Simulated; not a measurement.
# Preparing AcCl3 (P6_3/m) as a host crystal

Aim: the runs on the perfect crystal AcCl3 (P6_3/m) that a defect calculation needs first.

Main program and level: unnamed code; plane-wave PAW DFT, PBEsol; single point of the host's primitive cell on a dense mesh, in the first sound run; inputs show where later runs differ.

### 1. Set-up

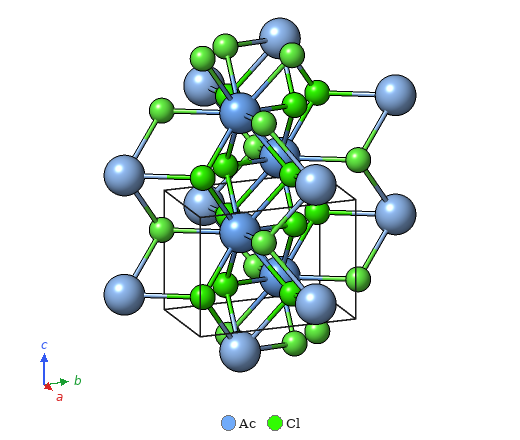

The starting structure, seen slightly off an axis (actinium blue, chlorine green). 1×1×2 cells are drawn. Some periodic images of atoms are drawn too.

### 2. Primitive cell on a dense mesh

A dense mesh gives the host's converged energy, against which the supercell's sampling is tested.

dense/input.yaml

```yaml
crystal:
  lattice:
    - [7.6036447171, 2.85e-08, 0.0]
    - [-3.8018223833, 6.5849494721, 0.0]
    - [0.0, 0.0, 4.4970231466]
  atoms:
    - { symbol: Ac, position: [0.6666666667, 0.3333333333, 0.75] }
    - { symbol: Ac, position: [0.3333333333, 0.6666666667, 0.25] }
    - { symbol: Cl, position: [0.6105440348, 0.6967917353, 0.75] }
    - { symbol: Cl, position: [0.9137522995, 0.6105440348, 0.25] }
    - { symbol: Cl, position: [0.3894559652, 0.3032082647, 0.25] }
    - { symbol: Cl, position: [0.0862477005, 0.3894559652, 0.75] }
    - { symbol: Cl, position: [0.3032082647, 0.9137522995, 0.75] }
    - { symbol: Cl, position: [0.6967917353, 0.0862477005, 0.25] }
basis:
  ecutwfc: 420
  xc_grid: 2
hamiltonian:
  xc: pbesol
kpoints:
  mp_grid: { grid: [4, 4, 6] }
scf:
  occupations: { method: fermi_dirac, width: 0.01 }
  max_iter: 80
```

Command:

```sh
$ dft run input.yaml --threads 4 --pin off --max-ram 7536MiB --backend cpu --events-out ev --progress --plain --runs-dir out
```

Numbers of over 12 decimals in the logs are rounded to 6 here.

Log:

```text
Warning: basis.ecutwfc = 420 eV is below the records' recommended 590 eV, and the density's cutoff is lower with it unless basis.ecutrho_ratio is high enough to keep the records' density cutoff: compare with a run at a higher cutoff
Engine: dft, aarch64-unknown-linux-gnu
Pseudopotentials: kind: paw
Pseudopotential: Ac, paw, valence charge 21, recommended cutoff 590 eV (normal), Ac.paw
Pseudopotential: Cl, paw, valence charge 7, recommended cutoff 420 eV (normal), Cl.paw
Functional definition: PBEsol
  exchange = pbesol_x
  correlation = pbesol_c
Crystal: 8 atoms, lattice volume = 225.164 Å³
Basis set: ecut = 420 eV, 4461 PW (Γ), exchange–correlation on 120×120×72 points (8 copies of the dense FFT grid, shifted against one another)
Bands: 50, of which v1, the nominal top of the filled ones, is band 42 counted from 1 (41 counted from 0)
Symmetry: 12 space group operations
Space group: P63/m (ITA 176), of the structure as read, at distance tolerance 6.1e-5 Å
k-points: 16 of 96
Non-local potential: Ac, projectors of the file, l = 0: 3, l = 1: 3, l = 2: 3, l = 3: 3
Non-local potential: Cl, projectors of the file, l = 0: 2, l = 1: 2, l = 2: 2
PAW form: soft (Blöchl's): semilocal exchange-correlation on the pseudo side does not see the compensation charge
PAW frozen core: Ac, regenerated for the run's functional, and the local potential with it (the file was generated under x = pbe(κ = 0.804, μ = 0.219515), c = pbe(β = 0.066725))
PAW frozen core: Cl, regenerated for the run's functional, and the local potential with it (the file was generated under x = pbe(κ = 0.804, μ = 0.219515), c = pbe(β = 0.066725))
PAW one-centre angular grid: Ac, 590 points (default); XC on 64 Gauss nodes
PAW one-centre angular grid: Cl, 110 points (default); XC on 64 Gauss nodes
Initial density: superposition of atomic densities (chi_scale 0.1, normalization cell, long waves kept (reshape's long-wave potential 0.07 eV rms))
Initial wavefunctions: pseudopotential atomic-orbital guess
Functional: x = pbesol(κ = 0.804, μ = 0.123457), c = pbesol(β = 0.046)
SCF iter   1: F=—  HF=-38110.554216 eV  |F-HF|=—  |Δ(HF+E_count)|=         —  Δρ=7.29e-2  dr2=3.34e1  ethr=3.10e-3  ⟨swp⟩=18.1  Hψ=5641  notcnv=0
preconditioner: auto → Resta (q_TF=auto, 2.315 Å⁻¹)  ε∞=4.9  [insulator: Δε(μ)=2.311 eV  Ē_g=9.655 eV  σ=0.010 eV  W_gap=1.00  n_scr=44 (ndim 8)  ℏωp=19.2 eV  f_vac=0.090  D(μ)=0.00/eV (n_scr^D=0)  ε∞_Penn≈4.9  vacuum switching on, ρ_ref=6.8e-3 e/Å³]
SCF iter   2: F=—  HF=-38102.298049 eV  |F-HF|=—  |Δ(HF+E_count)|=    8.26e0  Δρ=2.01e-2  dr2=2.40e0  ethr=3.10e-3  ⟨swp⟩=8.6  Hψ=2946  notcnv=0  defer=60
SCF iter   3: F=—  HF=-38101.608384 eV  |F-HF|=—  |Δ(HF+E_count)|=   6.90e-1  Δρ=9.91e-3  dr2=4.63e-1  ethr=2.85e-3  ⟨swp⟩=7.1  Hψ=1573  notcnv=0  defer=46
automatic band count: iteration 3 solves 49 bands in place of 50: the levels show a gap, and the empty bands left out lie too high to hold charge; the band table lists the bands solved (type scf.n_extra_bands for more)
SCF iter   4: F=—  HF=-38101.587269 eV  |F-HF|=—  |Δ(HF+E_count)|=   2.11e-2  Δρ=2.30e-3  dr2=1.23e-2  ethr=5.51e-4  ⟨swp⟩=7.2  Hψ=1771  notcnv=0  defer=49
SCF iter   5: F=—  HF=-38101.628370 eV  |F-HF|=—  |Δ(HF+E_count)|=   4.11e-2  Δρ=6.25e-4  dr2=1.20e-3  ethr=1.47e-5  ⟨swp⟩=5.9  Hψ=1414  notcnv=0  defer=40
automatic band count: iteration 5 solves 48 bands in place of 49: the levels show a gap, and the empty bands left out lie too high to hold charge; the band table lists the bands solved (type scf.n_extra_bands for more)
SCF iter   6: F=—  HF=-38101.636715 eV  |F-HF|=—  |Δ(HF+E_count)|=   8.35e-3  Δρ=1.55e-4  dr2=8.53e-5  ethr=1.43e-6  ⟨swp⟩=4.5  Hψ=1300  notcnv=0  defer=34
SCF iter   7: F=—  HF=-38101.638871 eV  |F-HF|=—  |Δ(HF+E_count)|=   2.16e-3  Δρ=4.76e-5  dr2=4.87e-6  ethr=1.02e-7  ⟨swp⟩=3.4  Hψ=1397  notcnv=0  defer=32
SCF iter   8: F=—  HF=-38101.639273 eV  |F-HF|=—  |Δ(HF+E_count)|=   4.02e-4  Δρ=1.12e-5  dr2=5.67e-7  ethr=5.80e-9  ⟨swp⟩=2.8  Hψ=1256  notcnv=0  defer=31
SCF iter   9: F=-38101.639279 eV  HF=-38101.639279 eV  |F-HF|=1.17e-7  |Δ(HF+E_count)|=   6.09e-6  Δρ=2.49e-6  dr2=2.35e-8  ethr=2.68e-10  ⟨swp⟩=3.0  Hψ=1794  notcnv=0
SCF 1 converged in 9 iterations: F = -38101.639279 eV  dr2 = 2.35e-8
  greatest PAW one-centre occupation: 0.994 electrons in one spin orbital (limit 2), on the Ac atom at site 1 (counted from 0), in its partial waves of l = 2
SCF converged after 9 iterations
Free energy (F): -38101.639279 eV
Harris-Foulkes:  -38101.639279 eV  (|F-HF|=1.17e-7)
Internal energy: -38101.639279 eV  (E = F + TS)
E sigma→0 (E₀):  -38101.639279 eV
Fermi energy:    7.347718 eV
--- Per-component energies (eV) ---
  E_band       = -1515.478439
  E_kinetic    = 1762.313061
  E_local      = -9889.258690  (includes V_loc(G=0)·N_el)
  E_nonlocal   = 1443.195033
  E_hartree    = 3602.504925
  E_xc         = -1865.978793
  E_vxc        = -1179.226285  (∫ρ·V_xc dr)
  E_paw        = -26808.121339  (= ΣΔE_a)
  E_vpaw       = -857.645821  (= ΣTr[D̂ρ^β])
  E_aug_tail   = 0.142710  (compensation charges beyond the density's cutoff)
  E_ewald      = -6347.382396
  E_core_change = 0.946210  (= ΣΔE_core)
  E_smearing   = -0.000000  (= −TS)
  E_closure    = -0.000000  (closes the sum)
  Σ components = -38101.639279   (vs F -38101.639279, Δ=0.00e0)
```

It took 3 s on 4 threads of Arm Neoverse V2, shared host; peak memory 0.96 GiB.

In the SCF lines HF is the Harris–Foulkes energy and dr2 the Hartree energy of the density residual, in eV; the loop may stop once dr2 is under the threshold and the program's other checks hold. Hψ counts applications of the Hamiltonian.

### 3. Self-consistent run

This step: plane-wave PAW DFT, PBEsol; single point of the defect-free supercell, a test of its k-points.

System of this step: AcCl3 (P6_3/m). The cell holds 48 atoms: 12 Ac and 36 Cl. Its edges and angles: a = 13.170 Å, b = 13.170 Å, c = 8.994 Å, α = 90.0°, β = 90.0°, γ = 120.0°.

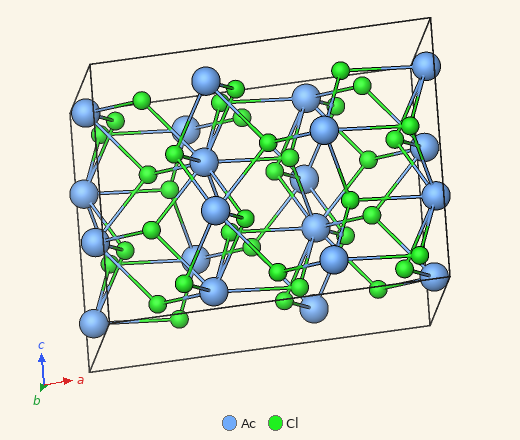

The cell of this step (actinium blue, chlorine green). Some periodic images of atoms are drawn too.

pristine.sampling/input.yaml

```yaml
crystal:
  lattice:
    - [11.405467051, 6.5849495292, 0.0]
    - [-11.4054671004, 6.5849494436, 0.0]
    - [0.0, 0.0, 8.9940462931]
  atoms:
    - { symbol: Ac, position: [0.0, 0.3333333333, 0.375] }
    - { symbol: Ac, position: [0.3333333333, 0.0, 0.375] }
    - { symbol: Ac, position: [0.6666666667, 0.6666666666, 0.375] }
    - { symbol: Ac, position: [0.0, 0.6666666667, 0.125] }
    - { symbol: Ac, position: [0.3333333333, 0.3333333334, 0.125] }
    - { symbol: Ac, position: [0.6666666667, 0.0, 0.125] }
    - { symbol: Cl, position: [0.1024452567, 0.5943464786, 0.375] }
    - { symbol: Cl, position: [0.4357785901, 0.2610131452, 0.375] }
    - { symbol: Cl, position: [0.7691119234, 0.9276798119, 0.375] }
    - { symbol: Cl, position: [0.1747654448, 0.4357785901, 0.125] }
    - { symbol: Cl, position: [0.5080987782, 0.1024452567, 0.125] }
    - { symbol: Cl, position: [0.8414321115, 0.7691119234, 0.125] }
    - { symbol: Cl, position: [0.2308880766, 0.0723201881, 0.125] }
    - { symbol: Cl, position: [0.5642214099, 0.7389868548, 0.125] }
    - { symbol: Cl, position: [0.8975547433, 0.4056535214, 0.125] }
    - { symbol: Cl, position: [0.1585678885, 0.2308880766, 0.375] }
    - { symbol: Cl, position: [0.4919012218, 0.8975547433, 0.375] }
    - { symbol: Cl, position: [0.8252345552, 0.5642214099, 0.375] }
    - { symbol: Cl, position: [0.0723201881, 0.8414321115, 0.375] }
    - { symbol: Cl, position: [0.4056535214, 0.5080987782, 0.375] }
    - { symbol: Cl, position: [0.7389868548, 0.1747654448, 0.375] }
    - { symbol: Cl, position: [0.2610131452, 0.8252345552, 0.125] }
    - { symbol: Cl, position: [0.5943464786, 0.4919012218, 0.125] }
    - { symbol: Cl, position: [0.9276798119, 0.1585678885, 0.125] }
    - { symbol: Ac, position: [0.0, 0.3333333333, 0.875] }
    - { symbol: Ac, position: [0.3333333333, 0.0, 0.875] }
    - { symbol: Ac, position: [0.6666666667, 0.6666666666, 0.875] }
    - { symbol: Ac, position: [0.0, 0.6666666667, 0.625] }
    - { symbol: Ac, position: [0.3333333333, 0.3333333334, 0.625] }
    - { symbol: Ac, position: [0.6666666667, 0.0, 0.625] }
    - { symbol: Cl, position: [0.1024452567, 0.5943464786, 0.875] }
    - { symbol: Cl, position: [0.4357785901, 0.2610131452, 0.875] }
    - { symbol: Cl, position: [0.7691119234, 0.9276798119, 0.875] }
    - { symbol: Cl, position: [0.1747654448, 0.4357785901, 0.625] }
    - { symbol: Cl, position: [0.5080987782, 0.1024452567, 0.625] }
    - { symbol: Cl, position: [0.8414321115, 0.7691119234, 0.625] }
    - { symbol: Cl, position: [0.2308880766, 0.0723201881, 0.625] }
    - { symbol: Cl, position: [0.5642214099, 0.7389868548, 0.625] }
    - { symbol: Cl, position: [0.8975547433, 0.4056535214, 0.625] }
    - { symbol: Cl, position: [0.1585678885, 0.2308880766, 0.875] }
    - { symbol: Cl, position: [0.4919012218, 0.8975547433, 0.875] }
    - { symbol: Cl, position: [0.8252345552, 0.5642214099, 0.875] }
    - { symbol: Cl, position: [0.0723201881, 0.8414321115, 0.875] }
    - { symbol: Cl, position: [0.4056535214, 0.5080987782, 0.875] }
    - { symbol: Cl, position: [0.7389868548, 0.1747654448, 0.875] }
    - { symbol: Cl, position: [0.2610131452, 0.8252345552, 0.625] }
    - { symbol: Cl, position: [0.5943464786, 0.4919012218, 0.625] }
    - { symbol: Cl, position: [0.9276798119, 0.1585678885, 0.625] }
basis:
  ecutwfc: 420
  xc_grid: 2
hamiltonian:
  xc: pbesol
kpoints:
  mp_grid: { grid: [1, 1, 1], shift: [0.25, 0.25, 0.25] }
scf:
  occupations: { method: fermi_dirac, width: 0.01 }
  max_iter: 80
```

Log:

```text
[...]
Crystal: 48 atoms, lattice volume = 1350.985 Å³
Basis set: ecut = 420 eV, 26359 PW (Γ), exchange–correlation on 200×200×144 points (8 copies of the dense FFT grid, shifted against one another)
Bands: 300, of which v1, the nominal top of the filled ones, is band 252 counted from 1 (251 counted from 0)
Symmetry: 12 space group operations
k-points: 1
[...]
SCF iter   1: F=—  HF=-228663.315399 eV  |F-HF|=—  |Δ(HF+E_count)|=         —  Δρ=7.27e-2  dr2=1.99e2  ethr=3.10e-3  ⟨swp⟩=17.0  Hψ=2137  notcnv=0
[...]
SCF iter  10: F=-228609.835551 eV  HF=-228609.835551 eV  |F-HF|=1.88e-7  |Δ(HF+E_count)|=   9.11e-7  Δρ=6.11e-7  dr2=5.75e-9  ethr=8.84e-11  ⟨swp⟩=1.0  Hψ=724  notcnv=0
SCF 1 converged in 10 iterations: F = -228609.835551 eV  dr2 = 5.75e-9
[...]
SCF converged after 10 iterations
Free energy (F): -228609.835551 eV
[...]
Internal energy: -228609.835551 eV  (E = F + TS)
E sigma→0 (E₀):  -228609.835551 eV
Fermi energy:    7.466033 eV
[...]
```

Wall time 15 s (4 threads); peak memory 3.4 GiB; 56 s of CPU time.

Numbers from this step:

```yaml
energy_over_dense_mesh: 2.58e-6 eV/atom
```

### 4. Defect free supercell relaxed from its symmetric sites

This cell, the one that will hold the defects, is built from the relaxed host. Its coarser k-points can move the atoms a little, so it is relaxed from the symmetric sites, as the reference for the test of stability.

This step: plane-wave PAW DFT, PBEsol; relaxation of the defect-free supercell from its symmetric sites.

pristine.symmetric/input.yaml, as its differences from pristine.sampling/input.yaml of step 3:

```diff
@@ -64 +64,12 @@
   max_iter: 80
+output:
+  forces: true
+relax:
+  f_tol: 0.01
+  max_steps: 60
+  escape_saddle: false
+checkpoint:
+  write: "../pristine.symmetric.run"
+  compress: false
+  write_wavefunctions: false
+  write_every: 100000
```

Log:

```text
[... repeated set-up lines and file paths are left out, and long positions are rounded to six places ...]
[...]
Crystal: 48 atoms, lattice volume = 1350.985 Å³
Basis set: ecut = 420 eV, 26359 PW (Γ), exchange–correlation on 200×200×144 points (8 copies of the dense FFT grid, shifted against one another)
Bands: 303, of which v1, the nominal top of the filled ones, is band 252 counted from 1 (251 counted from 0)
Symmetry: 12 space group operations
k-points: 1
[...]
SCF iter   1: F=—  HF=-228663.300745 eV  |F-HF|=—  |Δ(HF+E_count)|=         —  Δρ=7.27e-2  dr2=1.99e2  ethr=3.10e-3  ⟨swp⟩=16.0  Hψ=2151  notcnv=0
[...]
SCF iter   9: F=-228609.835551 eV  HF=-228609.835550 eV  |F-HF|=1.23e-6  |Δ(HF+E_count)|=   5.66e-5  Δρ=3.89e-6  dr2=2.02e-7  ethr=4.96e-10  ⟨swp⟩=4.0  Hψ=944  notcnv=0
SCF 1 converged in 9 iterations: F = -228609.835551 eV  dr2 = 2.02e-7
[...]
relax step   1: F+E_penalty+E_count = -228609.83555120 eV  Δ(F+E_penalty+E_count) = +0.000e0 eV  max|allowed force component| = 1.749e-3 eV/Å  Δτ_max = 0.0000 Å  (9 SCF iters, dr2 threshold 2.50e-6 eV, accepted)
[...]
iter 1 solved again at ethr=3.97e-11 eV; its pass at ethr=3.10e-3 eV (dr2=2.00e-7 eV) is discarded
[...]
SCF iter   2: F=-228609.835551 eV  HF=-228609.835550 eV  |F-HF|=1.11e-6  |Δ(HF+E_count)|=   5.50e-6  Δρ=2.00e-6  dr2=6.83e-8  ethr=1.98e-11  ⟨swp⟩=1.0  Hψ=862  notcnv=0
SCF 2 converged in 2 iterations: F = -228609.835551 eV  dr2 = 6.83e-8
relax step   2: F+E_penalty+E_count = -228609.83555123 eV  Δ(F+E_penalty+E_count) = -3.239e-8 eV  max|allowed force component| = 1.725e-3 eV/Å  Δτ_max = 0.0000 Å  (2 SCF iters, accepted)
SCF converged after 2 iterations
Free energy (F): -228609.835551 eV
[...]
Internal energy: -228609.835551 eV  (E = F + TS)
E sigma→0 (E₀):  -228609.835551 eV
Fermi energy:    7.466017 eV
[...]
--- Forces (eV/Å), atoms counted from 1 ---
  atom   1  Ac    -0.00001855    -0.00172467     0.00026323
  atom   2  Ac    -0.00001855    -0.00172467     0.00026323
  atom   3  Ac    -0.00001855    -0.00172467     0.00026323
  atom   4  Ac     0.00001855     0.00172467    -0.00026323
  atom   5  Ac     0.00001855     0.00172467    -0.00026323
  atom   6  Ac     0.00001855     0.00172467    -0.00026323
  atom   7  Cl    -0.00025339     0.00066702     0.00058492
  atom   8  Cl    -0.00025339     0.00066702     0.00058492
  atom   9  Cl    -0.00025339     0.00066702     0.00058492
  atom  10  Cl    -0.00040646     0.00040854    -0.00054760
  atom  11  Cl    -0.00040646     0.00040854    -0.00054760
  atom  12  Cl    -0.00040646     0.00040854    -0.00054760
  atom  13  Cl     0.00025339    -0.00066702    -0.00058492
  atom  14  Cl     0.00025339    -0.00066702    -0.00058492
  atom  15  Cl     0.00025339    -0.00066702    -0.00058492
  atom  16  Cl     0.00040646    -0.00040854     0.00054760
  atom  17  Cl     0.00040646    -0.00040854     0.00054760
  atom  18  Cl     0.00040646    -0.00040854     0.00054760
  atom  19  Cl     0.00028203    -0.00077598     0.00040237
  atom  20  Cl     0.00028203    -0.00077598     0.00040237
  atom  21  Cl     0.00028203    -0.00077598     0.00040237
  atom  22  Cl    -0.00028203     0.00077598    -0.00040237
  atom  23  Cl    -0.00028203     0.00077598    -0.00040237
  atom  24  Cl    -0.00028203     0.00077598    -0.00040237
  atom  25  Ac    -0.00001855    -0.00172467     0.00026323
  atom  26  Ac    -0.00001855    -0.00172467     0.00026323
  atom  27  Ac    -0.00001855    -0.00172467     0.00026323
  atom  28  Ac     0.00001855     0.00172467    -0.00026323
  atom  29  Ac     0.00001855     0.00172467    -0.00026323
  atom  30  Ac     0.00001855     0.00172467    -0.00026323
  atom  31  Cl    -0.00025339     0.00066702     0.00058492
  atom  32  Cl    -0.00025339     0.00066702     0.00058492
  atom  33  Cl    -0.00025339     0.00066702     0.00058492
  atom  34  Cl    -0.00040646     0.00040854    -0.00054760
  atom  35  Cl    -0.00040646     0.00040854    -0.00054760
  atom  36  Cl    -0.00040646     0.00040854    -0.00054760
  atom  37  Cl     0.00025339    -0.00066702    -0.00058492
  atom  38  Cl     0.00025339    -0.00066702    -0.00058492
  atom  39  Cl     0.00025339    -0.00066702    -0.00058492
  atom  40  Cl     0.00040646    -0.00040854     0.00054760
  atom  41  Cl     0.00040646    -0.00040854     0.00054760
  atom  42  Cl     0.00040646    -0.00040854     0.00054760
  atom  43  Cl     0.00028203    -0.00077598     0.00040237
  atom  44  Cl     0.00028203    -0.00077598     0.00040237
  atom  45  Cl     0.00028203    -0.00077598     0.00040237
  atom  46  Cl    -0.00028203     0.00077598    -0.00040237
  atom  47  Cl    -0.00028203     0.00077598    -0.00040237
  atom  48  Cl    -0.00028203     0.00077598    -0.00040237
  max |Σ_I F_I| component: 6.51e-19 eV/Å
--- Relaxed structure (2 steps of the walk, 2 accepted, 0 SCFs on fresh bases) ---
  F+E_penalty+E_count = -228609.83555123 eV   max|allowed force component| = 1.725e-3 eV/Å
  atoms:
    - { symbol: Ac, position: [0.0, 0.333333, 0.375] }
    - { symbol: Ac, position: [0.333333, 0.0, 0.375] }
    - { symbol: Ac, position: [0.666667, 0.666667, 0.375] }
    - { symbol: Ac, position: [0.0, 0.666667, 0.125000] }
    - { symbol: Ac, position: [0.333333, 0.333333, 0.125000] }
    - { symbol: Ac, position: [0.666667, 0.0, 0.125000] }
    - { symbol: Cl, position: [0.102445, 0.594346, 0.375] }
    - { symbol: Cl, position: [0.435779, 0.261013, 0.375] }
    - { symbol: Cl, position: [0.769112, 0.927680, 0.375] }
    - { symbol: Cl, position: [0.174765, 0.435779, 0.125000] }
    - { symbol: Cl, position: [0.508099, 0.102445, 0.125000] }
    - { symbol: Cl, position: [0.8414321115, 0.769112, 0.125000] }
    - { symbol: Cl, position: [0.2308880766, 0.072320, 0.125000] }
    - { symbol: Cl, position: [0.564221, 0.738987, 0.125000] }
    - { symbol: Cl, position: [0.897555, 0.405654, 0.125000] }
    - { symbol: Cl, position: [0.158568, 0.230888, 0.375] }
    - { symbol: Cl, position: [0.491901, 0.897555, 0.375] }
    - { symbol: Cl, position: [0.825235, 0.564221, 0.375] }
    - { symbol: Cl, position: [0.072320, 0.841432, 0.375] }
    - { symbol: Cl, position: [0.405654, 0.508099, 0.375] }
    - { symbol: Cl, position: [0.738987, 0.174765, 0.375] }
    - { symbol: Cl, position: [0.261013, 0.825235, 0.125000] }
    - { symbol: Cl, position: [0.594346, 0.491901, 0.125000] }
    - { symbol: Cl, position: [0.9276798119, 0.158568, 0.125000] }
    - { symbol: Ac, position: [0.0, 0.333333, 0.875000] }
    - { symbol: Ac, position: [0.333333, 0.0, 0.875000] }
    - { symbol: Ac, position: [0.666667, 0.666667, 0.875000] }
    - { symbol: Ac, position: [0.0, 0.666667, 0.625000] }
    - { symbol: Ac, position: [0.333333, 0.333333, 0.625000] }
    - { symbol: Ac, position: [0.666667, 0.0, 0.625000] }
    - { symbol: Cl, position: [0.102445, 0.594346, 0.875000] }
    - { symbol: Cl, position: [0.435779, 0.261013, 0.875000] }
    - { symbol: Cl, position: [0.769112, 0.927680, 0.875000] }
    - { symbol: Cl, position: [0.174765, 0.435779, 0.625000] }
    - { symbol: Cl, position: [0.508099, 0.102445, 0.625000] }
    - { symbol: Cl, position: [0.8414321115, 0.769112, 0.625000] }
    - { symbol: Cl, position: [0.2308880766, 0.072320, 0.625000] }
    - { symbol: Cl, position: [0.564221, 0.738987, 0.625000] }
    - { symbol: Cl, position: [0.897555, 0.405654, 0.625000] }
    - { symbol: Cl, position: [0.158568, 0.230888, 0.875000] }
    - { symbol: Cl, position: [0.491901, 0.897555, 0.875000] }
    - { symbol: Cl, position: [0.825235, 0.564221, 0.875000] }
    - { symbol: Cl, position: [0.072320, 0.841432, 0.875000] }
    - { symbol: Cl, position: [0.405654, 0.508099, 0.875000] }
    - { symbol: Cl, position: [0.738987, 0.174765, 0.875000] }
    - { symbol: Cl, position: [0.261013, 0.825235, 0.625000] }
    - { symbol: Cl, position: [0.594346, 0.491901, 0.625000] }
    - { symbol: Cl, position: [0.9276798119, 0.158568, 0.625000] }
```

Run time: 17 s. Hardware: 4 threads; peak memory 3.4 GiB; 63 s of CPU time.

Hardly anything moved in the relaxation; the energy changed by under 0.2 meV an atom.

(Part 1 of 2 ends here.)

[Logs are printed without paths, hosts, clocks, repeated set-up lines and the standing remarks that a program may print on its own settings, such as how far it seeks lower states.]

[Hosts, paths, dates, database ids (printed as entryN), source tags and the programs' standing remarks are cut or masked in the printed files.]

[Runs of the host that timed out are not shown.]

[For some hosts the program warned that the k-mesh of the response run may be too coarse for force constants and the static dielectric constant; such warnings are not always shown.]
